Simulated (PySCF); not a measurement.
# Solver options tried on RbGa

Do solver options change the result for RbGa, or only the number of cycles?

Program: PySCF 2.14.0. Level of theory: method and basis as typed in the scripts. These are calculated values, not measurements.

4 further runs of the same task are left out: 1 for a known fault of the program, 3 that didn't finish.

### Step 1. The system as given

RbGa: 2 atoms, charge 0, spin multiplicity 1.

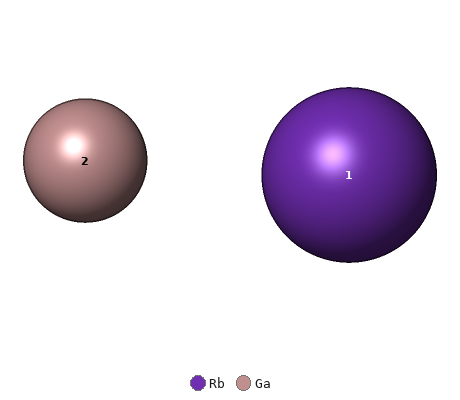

Start geometry, drawn with rubidium purple, gallium pink; atoms are numbered from 1 in the order of the file.

### Step 2. The base run

Contents of input.py:

```python
from pyscf import gto, scf

mol = gto.M(
    atom='Rb 0 0 0; Ga 0 0 3.102',
    basis='sbkjc',
    ecp={'Rb': 'sbkjc', 'Ga': 'sbkjc'},
    charge=0,
    spin=0,
    verbose=4,
)
mf = scf.RHF(mol)
mf.kernel()
mf.stability(internal=True, external=True)
mf.dip_moment()
print('orbital energies (hartree):', mf.mo_energy[..., max(0, mol.nelec[1]-3):mol.nelec[0]+3].round(4))
```

Started as:

```sh
> OMP_NUM_THREADS=1 python input.py
```

Its log is not repeated here.

In short: E(SCF) = -257.236268 Eh, 14 cycles, μ = 3.29 D, internal stable; real -> complex unstable; RHF/RKS -> UHF/UKS unstable.

The bond length is a typed value, not an optimised one.

### Step 3. Damping 0.8

Variant 1 changes damping: none → 0.8.

Changes to input.py since step 2:

```diff
@@ -11,2 +11,4 @@
 mf = scf.RHF(mol)
+mf.damp = 0.8
+mf.diis_start_cycle = 8
 mf.kernel()
```

Started as:

```sh
> OMP_NUM_THREADS=1 python input.py
```

Log (excerpt; [...] marks lines left out):

```text
[lines on the frontier levels of each cycle are left out]
PySCF version 2.14.0

[INPUT] verbose = 4
[INPUT] num. atoms = 2
[INPUT] num. electrons = 22
[INPUT] charge = 0
[INPUT] spin (= nelec alpha-beta = 2S) = 0
[INPUT] symmetry False subgroup None
[INPUT] Mole.unit = angstrom
[INPUT] Symbol           X                Y                Z      unit          X                Y                Z       unit  Magmom
[INPUT]  1 Rb     0.000000000000   0.000000000000   0.000000000000 AA    0.000000000000   0.000000000000   0.000000000000 Bohr   0.0
[INPUT]  2 Ga     0.000000000000   0.000000000000   3.102000000000 AA    0.000000000000   0.000000000000   5.861930438401 Bohr   0.0

nuclear repulsion = 3.58243759810445
number of shells = 15
number of NR pGTOs = 78
number of NR cGTOs = 39
basis = sbkjc
ecp = {'Rb': 'sbkjc', 'Ga': 'sbkjc'}

******** <class 'pyscf.scf.hf.RHF'> ********
method = RHF
initial guess = minao
damping factor = 0.8
level_shift factor = 0
DIIS = <class 'pyscf.scf.diis.CDIIS'>
diis_start_cycle = 8
diis_space = 8
diis_damp = 0
SCF conv_tol = 1e-09
SCF conv_tol_grad = None
SCF max_cycles = 50
direct_scf = True
direct_scf_tol = 1e-13
Set gradient conv threshold to 3.16228e-05
Initial guess from minao.
init E= -248.101826393817
cycle= 1 E= -202.194476852411  delta_E= 45.9  |g|= 12.9  |ddm|= 8.42
cycle= 2 E= -256.911864440974  delta_E= -54.7  |g|= 1.33  |ddm|= 8.07
cycle= 3 E= -257.010595577945  delta_E= -0.0987  |g|= 0.974  |ddm|= 0.382
cycle= 4 E= -257.076610950871  delta_E= -0.066  |g|= 0.73  |ddm|= 0.331
cycle= 5 E= -257.122603024404  delta_E= -0.046  |g|= 0.557  |ddm|= 0.28
cycle= 6 E= -257.155341359385  delta_E= -0.0327  |g|= 0.429  |ddm|= 0.235
cycle= 7 E= -257.179041669531  delta_E= -0.0237  |g|= 0.333  |ddm|= 0.197
cycle= 8 E= -257.233197812777  delta_E= -0.0542  |g|= 0.0688  |ddm|= 0.866
cycle= 9 E= -257.235542601642  delta_E= -0.00234  |g|= 0.0146  |ddm|= 0.177
cycle= 10 E= -257.236036923901  delta_E= -0.000494  |g|= 0.00794  |ddm|= 0.0841
cycle= 11 E= -257.236243012355  delta_E= -0.000206  |g|= 0.00334  |ddm|= 0.0796
cycle= 12 E= -257.236259782378  delta_E= -1.68e-05  |g|= 0.00166  |ddm|= 0.0168
cycle= 13 E= -257.23626777145  delta_E= -7.99e-06  |g|= 0.000287  |ddm|= 0.0184
cycle= 14 E= -257.236268089066  delta_E= -3.18e-07  |g|= 2.53e-05  |ddm|= 0.00424
cycle= 15 E= -257.236268090241  delta_E= -1.17e-09  |g|= 7.98e-06  |ddm|= 0.000214
cycle= 16 E= -257.236268090315  delta_E= -7.39e-11  |g|= 1.2e-06  |ddm|= 6.41e-05
Extra cycle  E= -257.236268090316  delta_E= -1.19e-12  |g|= 4.9e-07  |ddm|= 6.69e-06
converged SCF energy = -257.236268090316
rhf_internal: lowest eigs of H = [0.05092558 0.05092632 0.29281533]
<class 'pyscf.scf.hf.RHF'> wavefunction is stable in the internal stability analysis
rhf_real2complex: lowest eigs of H = [-0.01306825 -0.01306673  0.0403166 ]
<class 'pyscf.scf.hf.RHF'> wavefunction has an real -> complex instability
rhf_external: lowest eigs of H = [-0.05629398 -0.04703348 -0.04702955]
<class 'pyscf.scf.hf.RHF'> wavefunction has an RHF/RKS -> UHF/UKS instability
Dipole moment(X, Y, Z, Debye):  0.00000, -0.00000, -3.29345
orbital energies (hartree): [-1.1312 -0.4181 -0.136   0.0174  0.0174  0.0193]
```

It took 1.3 s on 1 thread of Arm Neoverse V1, shared host.

This run: E(SCF) = -257.236268 Eh (no change), 16 cycles, μ = 3.29 D, internal stable; real -> complex unstable; RHF/RKS -> UHF/UKS unstable.

The script also starts DIIS later, which adds to the count of cycles.

### Step 4. Convergence threshold 1e-16 hartree

Variant 2 changes convergence threshold: default → 1e-16 hartree.

Changes to input.py since step 2:

```diff
@@ -11,2 +11,3 @@
 mf = scf.RHF(mol)
+mf.conv_tol = 1e-16
 mf.kernel()
```

Started as:

```sh
> OMP_NUM_THREADS=1 python input.py
```

Log:

```text
PySCF version 2.14.0

[INPUT] verbose = 4
[INPUT] num. atoms = 2
[INPUT] num. electrons = 22
[INPUT] charge = 0
[INPUT] spin (= nelec alpha-beta = 2S) = 0
[INPUT] symmetry False subgroup None
[INPUT] Mole.unit = angstrom
[INPUT] Symbol           X                Y                Z      unit          X                Y                Z       unit  Magmom
[INPUT]  1 Rb     0.000000000000   0.000000000000   0.000000000000 AA    0.000000000000   0.000000000000   0.000000000000 Bohr   0.0
[INPUT]  2 Ga     0.000000000000   0.000000000000   3.102000000000 AA    0.000000000000   0.000000000000   5.861930438401 Bohr   0.0

nuclear repulsion = 3.58243759810445
number of shells = 15
number of NR pGTOs = 78
number of NR cGTOs = 39
basis = sbkjc
ecp = {'Rb': 'sbkjc', 'Ga': 'sbkjc'}

******** <class 'pyscf.scf.hf.RHF'> ********
method = RHF
initial guess = minao
damping factor = 0
level_shift factor = 0
DIIS = <class 'pyscf.scf.diis.CDIIS'>
diis_start_cycle = 1
diis_space = 8
diis_damp = 0
SCF conv_tol = 1e-16
SCF conv_tol_grad = None
SCF max_cycles = 50
direct_scf = True
direct_scf_tol = 1e-13
Set gradient conv threshold to 1e-08
Initial guess from minao.
init E= -248.101826393817
  HOMO = 0.0397329982950681  LUMO = 0.0424485274395703  gap/eV = 0.07389
cycle= 1 E= -202.194476852411  delta_E= 45.9  |g|= 12.9  |ddm|= 8.42

WARN: HOMO -4.68632304156477 == LUMO -4.68632304156474

cycle= 2 E= -236.429707519878  delta_E= -34.2  |g|= 11.7  |ddm|=   12
  HOMO = -1.1191970282162  LUMO = -1.10410782764525  gap/eV = 0.41060
cycle= 3 E= -254.09361637934  delta_E= -17.7  |g|= 5.61  |ddm|= 8.54
  HOMO = -0.514633130820189  LUMO = -0.232711967795504  gap/eV = 7.67147
cycle= 4 E= -255.896303726927  delta_E= -1.8  |g|= 3.58  |ddm|= 1.77
  HOMO = -0.186934373536099  LUMO = -0.0156067743159083  gap/eV = 4.66206
cycle= 5 E= -257.035332094004  delta_E= -1.14  |g|= 1.22  |ddm|= 2.42
  HOMO = -0.101378550370923  LUMO = 0.00454665579536329  gap/eV = 2.88237
cycle= 6 E= -257.230303719151  delta_E= -0.195  |g|= 0.094  |ddm|= 1.38
  HOMO = -0.124672475696639  LUMO = 0.0131609111652549  gap/eV = 3.75064
cycle= 7 E= -257.234894039349  delta_E= -0.00459  |g|= 0.0223  |ddm|= 0.281
  HOMO = -0.138873242017135  LUMO = 0.0165570235474168  gap/eV = 4.22947
cycle= 8 E= -257.236105184599  delta_E= -0.00121  |g|= 0.00716  |ddm|= 0.196
  HOMO = -0.135187540973862  LUMO = 0.0172750794513355  gap/eV = 4.14872
cycle= 9 E= -257.236230394404  delta_E= -0.000125  |g|= 0.00482  |ddm|= 0.0533
  HOMO = -0.136109730970719  LUMO = 0.0172944308907045  gap/eV = 4.17434
cycle= 10 E= -257.236264766929  delta_E= -3.44e-05  |g|= 0.000919  |ddm|= 0.0339
  HOMO = -0.136032449349064  LUMO = 0.017391242842085  gap/eV = 4.17487
cycle= 11 E= -257.236268004946  delta_E= -3.24e-06  |g|= 0.000189  |ddm|= 0.0111
  HOMO = -0.135970236568118  LUMO = 0.0174123891461091  gap/eV = 4.17375
cycle= 12 E= -257.236268088953  delta_E= -8.4e-08  |g|= 2.7e-05  |ddm|= 0.00179
  HOMO = -0.135983327074686  LUMO = 0.0174110457276648  gap/eV = 4.17407
cycle= 13 E= -257.236268090305  delta_E= -1.35e-09  |g|= 2.83e-06  |ddm|= 0.000259
  HOMO = -0.135982381013922  LUMO = 0.0174108364218981  gap/eV = 4.17404
cycle= 14 E= -257.236268090316  delta_E= -1.1e-11  |g|= 4.76e-07  |ddm|= 2.85e-05
  HOMO = -0.13598252860168  LUMO = 0.0174109269408247  gap/eV = 4.17405
cycle= 15 E= -257.236268090317  delta_E= -5.68e-13  |g|= 1.2e-07  |ddm|= 4.7e-06
  HOMO = -0.135982580969575  LUMO = 0.0174109125389723  gap/eV = 4.17405
cycle= 16 E= -257.236268090317  delta_E=    0  |g|= 2.66e-08  |ddm|= 1.13e-06
  HOMO = -0.135982578224977  LUMO = 0.017410914319466  gap/eV = 4.17405
cycle= 17 E= -257.236268090317  delta_E= 3.41e-13  |g|= 1.75e-08  |ddm|= 1.21e-07
  HOMO = -0.135982576036414  LUMO = 0.0174109149833911  gap/eV = 4.17405
cycle= 18 E= -257.236268090317  delta_E= -3.41e-13  |g|= 5.39e-09  |ddm|= 1.2e-07
  HOMO = -0.135982575651396  LUMO = 0.0174109152885879  gap/eV = 4.17405
cycle= 19 E= -257.236268090317  delta_E= 1.14e-13  |g|= 4.42e-09  |ddm|= 3.38e-08
  HOMO = -0.135982575506503  LUMO = 0.0174109152968706  gap/eV = 4.17405
cycle= 20 E= -257.236268090317  delta_E=    0  |g|= 3.12e-09  |ddm|= 5.92e-09
  HOMO = -0.135982575108792  LUMO = 0.0174109153999388  gap/eV = 4.17405
Extra cycle  E= -257.236268090317  delta_E= 5.68e-14  |g|= 1.84e-09  |ddm|= 1.07e-08
converged SCF energy = -257.236268090317
rhf_internal: lowest eigs of H = [0.05092597 0.05092701 0.29278904]
<class 'pyscf.scf.hf.RHF'> wavefunction is stable in the internal stability analysis
rhf_real2complex: lowest eigs of H = [-0.01306824 -0.01306677  0.04029766]
<class 'pyscf.scf.hf.RHF'> wavefunction has an real -> complex instability
rhf_external: lowest eigs of H = [-0.05629553 -0.04703505 -0.04702246]
<class 'pyscf.scf.hf.RHF'> wavefunction has an RHF/RKS -> UHF/UKS instability
Dipole moment(X, Y, Z, Debye): -0.00000, -0.00000, -3.29347
orbital energies (hartree): [-1.1312 -0.4181 -0.136   0.0174  0.0174  0.0193]
```

It took 1.3 s on 1 thread of Arm Neoverse V1, shared host.

Result: E(SCF) = -257.236268 Eh (no change), 20 cycles, μ = 3.29 D, internal stable; real -> complex unstable; RHF/RKS -> UHF/UKS unstable.

### Step 5. Convergence threshold 1e-13 hartree

Variant 3 changes convergence threshold: default → 1e-13 hartree.

Changes to input.py since step 2:

```diff
@@ -11,2 +11,3 @@
 mf = scf.RHF(mol)
+mf.conv_tol = 1e-13
 mf.kernel()
```

Started as:

```sh
> OMP_NUM_THREADS=1 python input.py
```

Log:

```text
PySCF version 2.14.0

[INPUT] verbose = 4
[INPUT] num. atoms = 2
[INPUT] num. electrons = 22
[INPUT] charge = 0
[INPUT] spin (= nelec alpha-beta = 2S) = 0
[INPUT] symmetry False subgroup None
[INPUT] Mole.unit = angstrom
[INPUT] Symbol           X                Y                Z      unit          X                Y                Z       unit  Magmom
[INPUT]  1 Rb     0.000000000000   0.000000000000   0.000000000000 AA    0.000000000000   0.000000000000   0.000000000000 Bohr   0.0
[INPUT]  2 Ga     0.000000000000   0.000000000000   3.102000000000 AA    0.000000000000   0.000000000000   5.861930438401 Bohr   0.0

nuclear repulsion = 3.58243759810445
number of shells = 15
number of NR pGTOs = 78
number of NR cGTOs = 39
basis = sbkjc
ecp = {'Rb': 'sbkjc', 'Ga': 'sbkjc'}

******** <class 'pyscf.scf.hf.RHF'> ********
method = RHF
initial guess = minao
damping factor = 0
level_shift factor = 0
DIIS = <class 'pyscf.scf.diis.CDIIS'>
diis_start_cycle = 1
diis_space = 8
diis_damp = 0
SCF conv_tol = 1e-13
SCF conv_tol_grad = None
SCF max_cycles = 50
direct_scf = True
direct_scf_tol = 1e-13
Set gradient conv threshold to 3.16228e-07
Initial guess from minao.
init E= -248.101826393817
  HOMO = 0.0397329982950681  LUMO = 0.0424485274395703  gap/eV = 0.07389
cycle= 1 E= -202.194476852411  delta_E= 45.9  |g|= 12.9  |ddm|= 8.42

WARN: HOMO -4.68632304156477 == LUMO -4.68632304156474

cycle= 2 E= -236.429707519878  delta_E= -34.2  |g|= 11.7  |ddm|=   12
  HOMO = -1.1191970282162  LUMO = -1.10410782764525  gap/eV = 0.41060
cycle= 3 E= -254.09361637934  delta_E= -17.7  |g|= 5.61  |ddm|= 8.54
  HOMO = -0.514633130820189  LUMO = -0.232711967795504  gap/eV = 7.67147
cycle= 4 E= -255.896303726927  delta_E= -1.8  |g|= 3.58  |ddm|= 1.77
  HOMO = -0.186934373536099  LUMO = -0.0156067743159083  gap/eV = 4.66206
cycle= 5 E= -257.035332094004  delta_E= -1.14  |g|= 1.22  |ddm|= 2.42
  HOMO = -0.101378550370923  LUMO = 0.00454665579536329  gap/eV = 2.88237
cycle= 6 E= -257.230303719151  delta_E= -0.195  |g|= 0.094  |ddm|= 1.38
  HOMO = -0.124672475696639  LUMO = 0.0131609111652549  gap/eV = 3.75064
cycle= 7 E= -257.234894039349  delta_E= -0.00459  |g|= 0.0223  |ddm|= 0.281
  HOMO = -0.138873242017135  LUMO = 0.0165570235474168  gap/eV = 4.22947
cycle= 8 E= -257.236105184599  delta_E= -0.00121  |g|= 0.00716  |ddm|= 0.196
  HOMO = -0.135187540973862  LUMO = 0.0172750794513355  gap/eV = 4.14872
cycle= 9 E= -257.236230394404  delta_E= -0.000125  |g|= 0.00482  |ddm|= 0.0533
  HOMO = -0.136109730970719  LUMO = 0.0172944308907045  gap/eV = 4.17434
cycle= 10 E= -257.236264766929  delta_E= -3.44e-05  |g|= 0.000919  |ddm|= 0.0339
  HOMO = -0.136032449349064  LUMO = 0.017391242842085  gap/eV = 4.17487
cycle= 11 E= -257.236268004946  delta_E= -3.24e-06  |g|= 0.000189  |ddm|= 0.0111
  HOMO = -0.135970236568118  LUMO = 0.0174123891461091  gap/eV = 4.17375
cycle= 12 E= -257.236268088953  delta_E= -8.4e-08  |g|= 2.7e-05  |ddm|= 0.00179
  HOMO = -0.135983327074686  LUMO = 0.0174110457276648  gap/eV = 4.17407
cycle= 13 E= -257.236268090305  delta_E= -1.35e-09  |g|= 2.83e-06  |ddm|= 0.000259
  HOMO = -0.135982381013922  LUMO = 0.0174108364218981  gap/eV = 4.17404
cycle= 14 E= -257.236268090316  delta_E= -1.1e-11  |g|= 4.76e-07  |ddm|= 2.85e-05
  HOMO = -0.13598252860168  LUMO = 0.0174109269408247  gap/eV = 4.17405
cycle= 15 E= -257.236268090317  delta_E= -5.68e-13  |g|= 1.2e-07  |ddm|= 4.7e-06
  HOMO = -0.135982580969575  LUMO = 0.0174109125389723  gap/eV = 4.17405
cycle= 16 E= -257.236268090317  delta_E=    0  |g|= 2.66e-08  |ddm|= 1.13e-06
  HOMO = -0.135982573907496  LUMO = 0.0174109153290024  gap/eV = 4.17405
Extra cycle  E= -257.236268090317  delta_E=    0  |g|= 1.9e-08  |ddm|= 1.53e-07
converged SCF energy = -257.236268090317
rhf_internal: lowest eigs of H = [0.05092602 0.05092998 0.29279168]
<class 'pyscf.scf.hf.RHF'> wavefunction is stable in the internal stability analysis
rhf_real2complex: lowest eigs of H = [-0.01306819  0.04028914  0.06887283]
<class 'pyscf.scf.hf.RHF'> wavefunction has an real -> complex instability
rhf_external: lowest eigs of H = [-0.05629571 -0.04703511 -0.0470247 ]
<class 'pyscf.scf.hf.RHF'> wavefunction has an RHF/RKS -> UHF/UKS instability
Dipole moment(X, Y, Z, Debye): -0.00000, -0.00000, -3.29347
orbital energies (hartree): [-1.1312 -0.4181 -0.136   0.0174  0.0174  0.0193]
```

Run time: 1.3 s. Hardware: 1 thread of Arm Neoverse V1, shared host.

Result: E(SCF) = -257.236268 Eh (no change), 16 cycles, μ = 3.29 D, internal stable; real -> complex unstable; RHF/RKS -> UHF/UKS unstable.

### Step 6. Initial guess sap

Variant 4 changes initial guess: minao → sap.

Changes to input.py since step 2:

```diff
@@ -11,2 +11,3 @@
 mf = scf.RHF(mol)
+mf.init_guess = 'sap'
 mf.kernel()
```

Started as:

```sh
> OMP_NUM_THREADS=1 python input.py
```

Log:

```text
PySCF version 2.14.0

[INPUT] verbose = 4
[INPUT] num. atoms = 2
[INPUT] num. electrons = 22
[INPUT] charge = 0
[INPUT] spin (= nelec alpha-beta = 2S) = 0
[INPUT] symmetry False subgroup None
[INPUT] Mole.unit = angstrom
[INPUT] Symbol           X                Y                Z      unit          X                Y                Z       unit  Magmom
[INPUT]  1 Rb     0.000000000000   0.000000000000   0.000000000000 AA    0.000000000000   0.000000000000   0.000000000000 Bohr   0.0
[INPUT]  2 Ga     0.000000000000   0.000000000000   3.102000000000 AA    0.000000000000   0.000000000000   5.861930438401 Bohr   0.0

nuclear repulsion = 3.58243759810445
number of shells = 15
number of NR pGTOs = 78
number of NR cGTOs = 39
basis = sbkjc
ecp = {'Rb': 'sbkjc', 'Ga': 'sbkjc'}

******** <class 'pyscf.scf.hf.RHF'> ********
method = RHF
initial guess = sap
damping factor = 0
level_shift factor = 0
DIIS = <class 'pyscf.scf.diis.CDIIS'>
diis_start_cycle = 1
diis_space = 8
diis_damp = 0
SCF conv_tol = 1e-09
SCF conv_tol_grad = None
SCF max_cycles = 50
direct_scf = True
direct_scf_tol = 1e-13
Set gradient conv threshold to 3.16228e-05
Initial guess from superposition of atomic potentials (doi:10.1021/acs.jctc.8b01089)
This is the Gaussian fit version as described in doi:10.1063/5.0004046.
Found SAP basis sapgrasplarge

WARN: SAP basis coefficients must be equal or closeto total electronic charge: -68.0 !≃ 22
Check fails with value 46.0

  HOMO = 9.61527040395974  LUMO = 9.73180666704347  gap/eV = 3.17111
init E= -45.3696450247038
  HOMO = -10.6303873371905  LUMO = -10.6231672975403  gap/eV = 0.19647
cycle= 1 E= -229.535723645479  delta_E= -184  |g|= 12.4  |ddm|= 37.1
  HOMO = 0.0960874822261598  LUMO = 0.248509099711464  gap/eV = 4.14760
cycle= 2 E= -174.239587341381  delta_E= 55.3  |g|= 17.6  |ddm|= 29.8

WARN: HOMO -1.07503720957713 == LUMO -1.07503720957712

cycle= 3 E= -255.752082918986  delta_E= -81.5  |g|= 3.07  |ddm|=   28
  HOMO = -0.049420404749033  LUMO = -0.0262633769912402  gap/eV = 0.63013
cycle= 4 E= -257.11851716396  delta_E= -1.37  |g|= 0.52  |ddm|= 3.61
  HOMO = -0.0842351779714523  LUMO = -0.0149137638279875  gap/eV = 1.88633
cycle= 5 E= -257.212135858313  delta_E= -0.0936  |g|= 0.061  |ddm|= 1.01
  HOMO = -0.110984973693647  LUMO = -0.0152980864621703  gap/eV = 2.60377
cycle= 6 E= -257.213783584941  delta_E= -0.00165  |g|= 0.0178  |ddm|= 0.11
  HOMO = -0.120410620774408  LUMO = -0.0145545212203464  gap/eV = 2.88049
cycle= 7 E= -257.213863808654  delta_E= -8.02e-05  |g|= 0.0165  |ddm|= 0.0448
  HOMO = -0.118701527069963  LUMO = -0.0148054104696014  gap/eV = 2.82716
cycle= 8 E= -257.213891975402  delta_E= -2.82e-05  |g|= 0.00524  |ddm|= 0.00819
  HOMO = -0.117969336471988  LUMO = -0.0146977646155104  gap/eV = 2.81016
cycle= 9 E= -257.213897329116  delta_E= -5.35e-06  |g|= 0.000683  |ddm|= 0.00532
  HOMO = -0.118224387736884  LUMO = -0.0146759199230511  gap/eV = 2.81770
cycle= 10 E= -257.213897745543  delta_E= -4.16e-07  |g|= 0.000194  |ddm|= 0.00255
  HOMO = -0.118301564329977  LUMO = -0.0146703539936972  gap/eV = 2.81995
cycle= 11 E= -257.213897791225  delta_E= -4.57e-08  |g|= 1.42e-05  |ddm|= 0.00102
  HOMO = -0.118296605176663  LUMO = -0.0146711533034045  gap/eV = 2.81979
cycle= 12 E= -257.213897791514  delta_E= -2.89e-10  |g|= 1.82e-06  |ddm|= 7.57e-05
  HOMO = -0.118297104266024  LUMO = -0.0146710125967182  gap/eV = 2.81981
Extra cycle  E= -257.213897791519  delta_E= -5e-12  |g|= 8.93e-07  |ddm|= 1.21e-05
converged SCF energy = -257.213897791519
rhf_internal: lowest eigs of H = [-3.10768665e-02  8.92104988e-08  1.11363256e-01]
<class 'pyscf.scf.hf.RHF'> wavefunction has an internal instability
rhf_real2complex: lowest eigs of H = [-0.03273515 -0.02460545  0.01239447]
<class 'pyscf.scf.hf.RHF'> wavefunction has an real -> complex instability
rhf_external: lowest eigs of H = [-0.06676942 -0.05531459 -0.01870879]
<class 'pyscf.scf.hf.RHF'> wavefunction has an RHF/RKS -> UHF/UKS instability
Dipole moment(X, Y, Z, Debye): -0.00000,  0.00000, -7.93176
orbital energies (hartree): [-1.1091 -0.3973 -0.1183 -0.0147  0.0143  0.0376]
```

Run time: 1.3 s. Hardware: 1 thread of Arm Neoverse V1, shared host.

This run: E(SCF) = -257.213898 Eh (+0.6087 eV from the base), 12 cycles, μ = 7.93 D, internal unstable; real -> complex unstable; RHF/RKS -> UHF/UKS unstable.

A lower solution of the same kind exists, so this energy is an upper bound.

(Part 1 of 2 ends here.)
